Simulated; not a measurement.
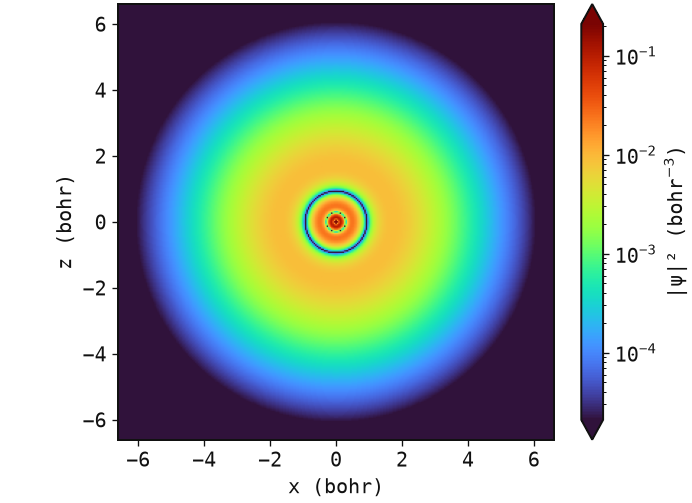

The 4s orbital. In the xz plane through the nucleus, the colour gives |ψ|² on a logarithmic scale. The radial function comes from the spherical calculation and is multiplied by a real spherical harmonic; the overall sign is chosen so that the largest lobe of P(r) is positive. It has no angular node and 3 radial nodes, at r = 0.0716, 0.297 and 0.937 bohr; only the outer 2 can be made out at this scale. The outermost maximum of P² lies at 2.24 bohr, ⟨r⟩ = 2.72 bohr, 90 % of the charge lies within 4.10 bohr, and the eigenvalue is −11.3 eV (the orbital is empty).

## Run report: Ni⁺, atomic calculation

- system: Ni⁺ (Z = 28, 27 electrons) in the configuration [Ar] 3d9.
- method: non-relativistic Kohn-Sham, PBE, spin-unpolarised, spherical densities, point nucleus (the in-house radial solver)

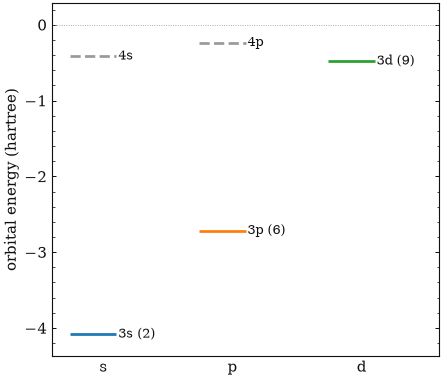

The outer levels are drawn (occupations in brackets, empty levels dashed). The highest occupied level is 3d at −0.480 hartree. From the top down the occupied levels run 3d (−0.480 hartree), 3p (−2.72 hartree), 3s (−4.08 hartree). The lowest empty level drawn is 4s at −0.414 hartree. The measured ionisation energy (NIST) is 18.2 eV; minus the highest level, 13.0 eV, lies 28 % below it, as is usual for a semilocal functional, whose potential decays too fast.

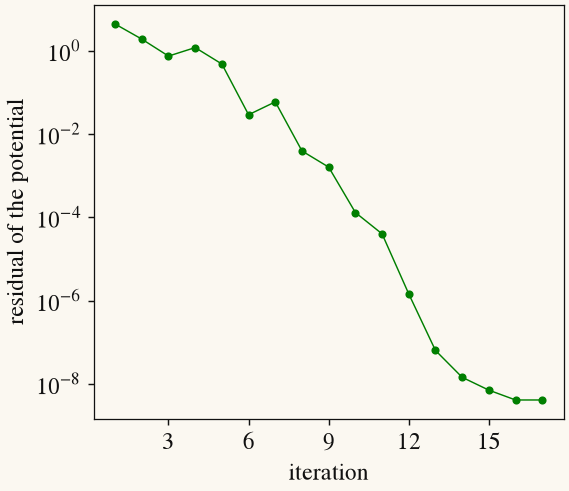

Convergence: residual of the potential against the iteration. The residual comes down, with one marked jump up, by a factor of about 2, at step 7. It goes from 4.4 to 4.1×10⁻⁹ in 17 steps.

Input and output of the run follow.

## Input
```
Z 28
configuration [Ar] 3d9 4s0 4p0
relativity non-relativistic
functional pbe,pbe
spin unpolarised
nucleus point
```

Energies in input and log are in hartree, lengths in bohr.

The run was one of a batch that the task file lists, launched with:
```bash
python <driver script> task.json out
```

## The program's output
```
1s      1   2.0000        -298.59812539
2s      1   2.0000         -35.46532873
2p      1   6.0000         -30.97332480
3s      1   2.0000          -4.08257189
3p      1   6.0000          -2.71574757
3d      1   9.0000          -0.47951208
4s      1   0.0000          -0.41385359
4p      1   0.0000          -0.23501780
Etot -1507.7740750611817
Ekin 1506.6575670467628
Encl -3595.4725682926132
Eh 643.8017351492592
Exc -62.76080896459059
err 4.084970114258719e-09
it 17
```

## Orbitals

| orbital | occupation | energy (eV) | ⟨r⟩ (bohr) | outer maximum (bohr) |
| --- | --- | --- | --- | --- |
| 1s | 2 | −8125.3 | 0.05483 | 0.0361 |
| 2s | 2 | −965.061 | 0.2483 | 0.208 |
| 2p | 6 | −842.827 | 0.2166 | 0.166 |
| 3s | 2 | −111.092 | 0.7538 | 0.649 |
| 3p | 6 | −73.899 | 0.7897 | 0.652 |
| 3d | 9 | −13.048 | 1.067 | 0.637 |
| 4s | 0 | −11.262 | 2.715 | 2.24 |
| 4p | 0 | −6.395 | 3.547 | 2.90 |

## Slater integrals of the outer shells (hartree)

| integral | value |
| --- | --- |
| F0(3d,3d) | 0.8920 |
| F2(3d,3d) | 0.3957 |
| F4(3d,3d) | 0.2431 |
| F0(3d,3p) | 1.0014 |
| F2(3d,3p) | 0.4593 |
| G1(3d,3p) | 0.5681 |
| G3(3d,3p) | 0.3410 |
| F0(3d,3s) | 1.0202 |
| G2(3d,3s) | 0.4261 |
| F0(3d,2p) | 1.2945 |
| F2(3d,2p) | 0.2369 |
| G1(3d,2p) | 0.1747 |
| G3(3d,2p) | 0.0992 |
| F0(3d,4s) | 0.4203 |
| G2(3d,4s) | 0.0552 |
| F0(3p,3p) | 1.1462 |
| F2(3p,3p) | 0.5711 |
| F0(3p,3s) | 1.1699 |
| G1(3p,3s) | 0.7734 |
| F0(3p,2p) | 1.5630 |

## Results in brief

| quantity | value |
| --- | --- |
| outcome | converged |
| total energy | −1507.7741 hartree |
| kinetic energy | 1506.6576 hartree |
| electron–nucleus energy | −3595.4726 hartree |
| Hartree energy | 643.801735 hartree |
| exchange–correlation energy | −62.760809 hartree |
| radius at density 0.001 e/bohr³ | 3.37 bohr |
| SCF iterations | 17 |
| hardware | 1 CPU thread, shared host |

The run behind this took 0.07 s (wall time) on one thread (processor not recorded).
